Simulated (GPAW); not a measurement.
**How little is enough? Convergence of the optics of GaN**

Aim: the k-mesh of the sum at mesh points that the static response and the spectrum of GaN need.

Main program and level: GPAW 26.7.0; DFT, PBE, plane-wave PAW (GPAW data sets), scalar-relativistic, RPA, optical limit.

**1. Set-up**

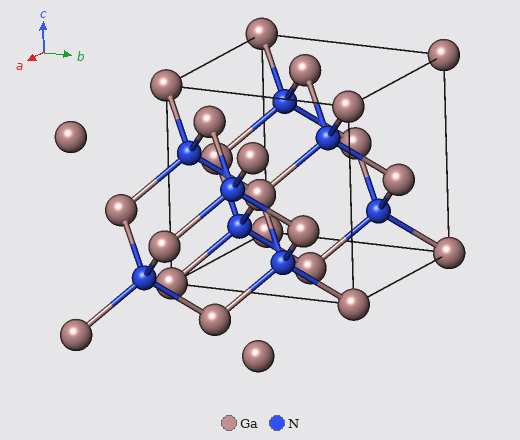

The starting structure, seen slightly off an axis (gallium pink, nitrogen blue). 2×1×1 cells are drawn. This picture shows the conventional cell, with its axes. Bonds to atoms that aren't drawn are left out. Some periodic images of atoms are drawn too.

**2. Ground state**

The self-consistent density comes first; it also tells whether there is a gap, which decides the occupations and the need for a Drude term.

The input, gs.py:

```python
from ase import Atoms
from ase.dft.bandgap import bandgap
from gpaw import GPAW, PW, FermiDirac

atoms = Atoms(['Ga', 'N'],
              cell=[[0.000000000000, 2.253500607500, 2.253500607500],
                    [2.253500607500, 0.000000000000, 2.253500607500],
                    [2.253500607500, 2.253500607500, 0.000000000000]],
              scaled_positions=[[0.000000000000, 0.000000000000, 0.000000000000],
                                [0.250000000000, 0.250000000000, 0.250000000000]],
              pbc=[True, True, True])
atoms.calc = GPAW(mode=PW(550), xc='PBE', kpts={'size': (9, 9, 9), 'gamma': True},
                  occupations=FermiDirac(0.05), maxiter=150, txt='gs.txt')
print('energy (eV)', atoms.get_potential_energy())
print('Fermi level (eV)', atoms.calc.get_fermi_level())
print('valence electrons', atoms.calc.get_number_of_electrons())
print('gap (eV)', bandgap(atoms.calc, output=None)[0])
print('direct gap (eV)', bandgap(atoms.calc, direct=True, output=None)[0])
atoms.calc.write('gs.gpw')
```

Started as:

```
$ OMP_NUM_THREADS=1 python gs.py
```

Numbers of over 12 decimals in the logs are rounded to 6 here.

Log:

```text
__  _  _
 | _ |_)|_||  |
 |__||  | ||/\| - 26.7.0

Versions:
  Python: 3.12.14
  ASE:    3.29.0
  Numpy:  2.5.5
  Scipy:  1.18.1
  Libxc:  7.0.0

Input parameters:
  mode=PW(ecut=550.0),
  kpts=MonkhorstPack(size=(9, 9, 9), gamma=True),
  maxiter=150,
  occupations=Occupations(name='fermi-dirac', width=0.05, fixmagmom=False),
  xc=XC(name='PBE')

Diagonalizing LCAO Hamiltonian
Converting LCAO to pw mode

           N
[...]
|          1 |         6.430 |     2.000 |
|          2 |         6.430 |     2.000 |
[...]
|          6 |        16.803 |     0.000 |
|          7 |        16.803 |     0.000 |

Gap: 1.764 eV
Transition (v -> c):
  (s=0, k=0, n=3, [0.00, 0.00, 0.00]) -> (s=0, k=0, n=4, [0.00, 0.00, 0.00])
No difference between direct/indirect transitions

--- standard output ---
energy (eV) -11.761734
Fermi level (eV) 7.334894
valence electrons 8.0
gap (eV) 1.763549
direct gap (eV) 1.763549
[key lines of the parts left out:]
Converged in 8 steps
Free energy:     -11.761734
dipole moment: (-12.581587, -12.581587, -12.581587)  # |e|*Ang
```

The job ended after 5.7 s (1 thread of Arm Neoverse V1, shared host; peak memory 0.12 GiB).

There is a gap, 1.76 eV on this mesh (points off the mesh can give less), so no carriers' term is needed.

**3. Bands for the response**

The response needs many more empty bands than the density does.

The input, nscf.py:

```python
from ase.dft.bandgap import bandgap
from gpaw import GPAW, FermiDirac

calc = GPAW('gs.gpw').fixed_density(kpts={'size': (16, 16, 16), 'gamma': True}, nbands=26, convergence={'bands': 20},
                                    occupations=FermiDirac(0.001), txt='nscf.txt')
print('gap (eV)', bandgap(calc, output=None)[0])
print('direct gap (eV)', bandgap(calc, direct=True, output=None)[0])
print('top band over the Fermi level (eV)', min(calc.get_eigenvalues(kpt=k)[19] for k in range(len(calc.get_ibz_k_points()))) - calc.get_fermi_level())
calc.write('full.gpw', mode='all')
```

Started as:

```
$ OMP_NUM_THREADS=1 python nscf.py
```

Log:

```text
Diagonalizing LCAO Hamiltonian
Converting LCAO to pw mode
convergence criteria:
- Maximum integral of absolute [eigenst]ate change: 4e-08 eV^2 / valence electron
maximum number of iterations: 150

SCF iterations
|iter     |      energy | eigst |  dens |
|iter:   1||             | +3.26 |       |
|iter:   2||             | +1.28 |       |
|iter:   3||             | -1.49 |       |
|iter:   4||             | -3.52 |       |
|iter:   5||             | -5.84 |       |
|iter:   6||             | -7.09 |       |
|iter:   7||             | -8.04c|       |
SCF steps: 7
  __  _  _
 | _ |_)|_||  |
 |__||  | ||/\| - 26.7.0

Versions:
  Python: 3.12.14
  ASE:    3.29.0
  Numpy:  2.5.5
  Scipy:  1.18.1
  Libxc:  7.0.0

Input parameters:
  mode=PW(ecut=550.0),
  convergence={'bands': 20},
  gpts=array([18, 18, 18]),
  kpts=MonkhorstPack(size=(16, 16, 16), gamma=True),
  maxiter=150,
  nbands=26,
  occupations=Occupations(name='fermi-dirac', width=0.001, fixmagmom=False),
  parallel={},
  xc=XC(name='PBE')

--- standard output ---
gap (eV) 1.763549
direct gap (eV) 1.763549
top band over the Fermi level (eV) 32.142831
```

The job ended after 40 s (1 thread; peak memory 0.19 GiB).

**4. Dielectric function, RPA**

Transitions between filled and empty bands, summed over the zone, give the optical response, so mesh, band count and broadening shape it.

The induced potential is part of this response.

The input, df.py:

```python
from gpaw.response.df import DielectricFunction

df = DielectricFunction('full.gpw', frequencies={'type': 'nonlinear', 'domega0': 0.03, 'omega2': 8},
                        ecut=70,
                        eta=0.12,
                        nbands=20,
                        txt='df.txt')
for direction in ['x']:
    df.get_dielectric_function(xc='RPA', direction=direction, filename=f'df_{direction}.csv')
```

Started as:

```
$ OMP_NUM_THREADS=1 python df.py
```

Log:

```text
Using integrator: PointIntegrator
NonLinearFrequencyDescriptor(from 0.000 to 54.352 eV, 476 points)
Nonperiodic BCs:  [False False False]
Using integrator: PointIntegrator
NonLinearFrequencyDescriptor(from 0.000 to 54.352 eV, 476 points)
Nonperiodic BCs:  [False False False]

Calculating chi0 body with:
    Ground state adapter containing:
    Number of spins: 1
    Number of kpoints: 4096
    Number of irreducible kpoints: 145
    Number of completely occupied states: 4
    Number of partially occupied states: 4

    Linear response parametrization:
    q_c: [0.0, 0.0, 0.0]
[...]
Calculating chi0 optical extensions with:
    Ground state adapter containing:
    Number of spins: 1
    Number of kpoints: 4096
    Number of irreducible kpoints: 145
    Number of completely occupied states: 4
    Number of partially occupied states: 4

    Linear response parametrization:
    Number of frequency points: 476
    Planewave cutoff: 70.0
    Number of bands: 20
    Number of planewaves: 27
    Broadening (eta): 0.12
Integrating chi0 head and wings.

Symmetries of q_c:
    Direct symmetries (Uq -> q): 24
    Indirect symmetries (TUq -> q): 24
In total 48 allowed symmetries.

145 groups of equivalent kpoints. 96.4599609375% reduction.

Integral kind: spectral function wings
```

Wall time 6.8 s (1 thread); peak memory 0.21 GiB.

The Im ε, E ∥ x has structure finer than the step of the table below, so its rows give means over 1 eV, whole bins alone (the curve runs from 0 to 14.0 eV). Peaks (eV: height): 6.5: 7.90, 7.3: 8.21, 9.2: 5.85, 11.8: 5.76.

Values under the direct gap are tails of Lorentzian lines. Table of Im ε, E ∥ x by photon energy; means over each step:

| photon energy (eV) | Im ε, E ∥ x |
| --- | --- |
| 1 | 0.0664 |
| 2 | 0.787 |
| 3 | 1.55 |
| 4 | 1.97 |
| 5 | 2.91 |
| 6 | 5.41 |
| 7 | 7.56 |
| 8 | 5.36 |
| 9 | 4.69 |
| 10 | 4.92 |
| 11 | 4.14 |
| 12 | 4.98 |
| 13 | 3.17 |

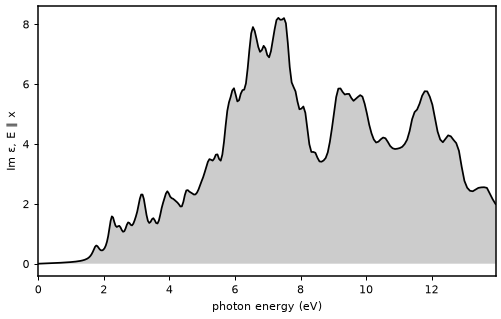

Im ε, E ∥ x, plotted against photon energy.

**5. K-mesh of the sum at mesh points**

A plain sum over mesh points converges slowly, because sharp features of the joint density of states are sampled at few places.

df.py is that of step 4.

Each run of this series follows a band step on its own mesh, and only the first axis is run.

| k-mesh of the sum at mesh points | electronic dielectric constant ε∞, mean over x, y and z (by symmetry where fewer were run) | against the last (%) | curve against the last (%) | time | memory (GiB) |
| --- | --- | --- | --- | --- | --- |
| 6×6×6 | 6.646 | +17.80 | 35.0 | 8 s | 0.2 |
| 8×8×8 | 5.946 | +5.39 | 21.6 | 12 s | 0.2 |
| 9×9×9 | 5.821 | +3.17 | 17.4 | 14 s | 0.2 |
| 11×11×11 | 5.71 | +1.20 | 12.0 | 20 s | 0.21 |
| 13×13×13 | 5.669 | +0.49 | 10.3 | 28 s | 0.21 |
| 16×16×16 | 5.649 | +0.12 | 6.5 | 47 s | 0.21 |
| 18×18×18 | 5.645 | +0.05 | 6.4 | 62 s | 0.22 |
| 21×21×21 | 5.642 | +0.00 | 0.0 | 87 s | 0.22 |

The curve's departure is the area between Im ε of a run and of the last, over the area under the last, as far as both reach. Times are for 1 thread of Arm Neoverse V1, shared host, the bands' step included.

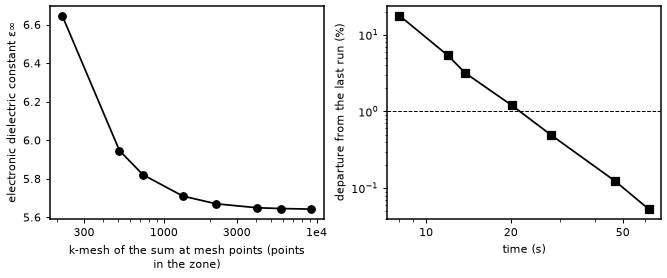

The result against the k-mesh of the sum at mesh points, and its departure from the last run against time; the dashed line marks 1 %.

The Im ε has structure finer than the step of the table below, so its rows give means over 1 eV, whole bins alone (the curve runs from 0 to 14.0 eV). Peaks (eV: height): 6×6×6 1.8: 8.38, 3.7: 9.06, 5.3: 10.3, 6.5: 9.39, 6.9: 11.2, 9.4: 6.97, 11.5: 7.26; 13×13×13 2.4: 2.21, 3.6: 2.63, 5.5: 4.49, 6.1: 7.35, 7.2: 8.35, 9.6: 5.80, 11.9: 5.34; 21×21×21 7.4: 8.24, 9.2: 5.78, 11.7: 5.57.

The runs together. Im ε against photon energy; means over each step:

| photon energy (eV) | 6×6×6 | 13×13×13 | 21×21×21 |
| --- | --- | --- | --- |
| 1 | 0.353 | 0.0769 | 0.0612 |
| 2 | 2.69 | 0.832 | 0.736 |
| 3 | 0.713 | 1.45 | 1.58 |
| 4 | 2.99 | 2.01 | 1.96 |
| 5 | 4.30 | 3.00 | 2.89 |
| 6 | 4.44 | 5.40 | 5.43 |
| 7 | 9.23 | 7.41 | 7.52 |
| 8 | 3.34 | 5.51 | 5.38 |
| 9 | 5.07 | 4.59 | 4.71 |
| 10 | 5.19 | 5.05 | 4.94 |
| 11 | 4.26 | 4.16 | 4.14 |
| 12 | 4.63 | 5.03 | 5.03 |
| 13 | 3.44 | 3.15 | 3.12 |

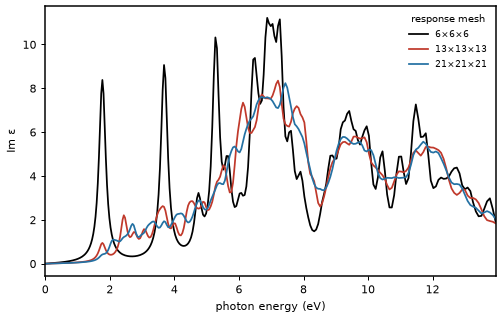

Im ε against photon energy.

From 13×13×13 on, the result stays within 1 % of the last run, at 32 % of its time. The curve still moves by 6 % between the last two runs.

**6. Results**

```
k-mesh of the sum at mesh points : 13×13×13 (5.669, 28 s)
```

**Reading.** Settings that hold the static response within 1 %: k-mesh of the sum at mesh points: 13×13×13. The cheapest run is off by 17.8 %. The other settings weren't varied here. Convergence concerns the numerics only. Excitons and phonon-assisted transitions are missing; PBE gaps are as a rule too small, which pulls the onset down and ε∞ up. The sum runs over mesh points, so small or evenly spaced maxima can still be ripples of the mesh.

[Machine, clock and banner lines and Python warnings are left out of the logs.]

[Logs are printed without paths, hosts, clocks, repeated set-up lines and the standing remarks that a program may print on its own settings, such as how far it seeks lower states.]

[Hosts, paths, dates, database ids (printed as entryN), source tags and the programs' standing remarks are cut or masked in the printed files.]
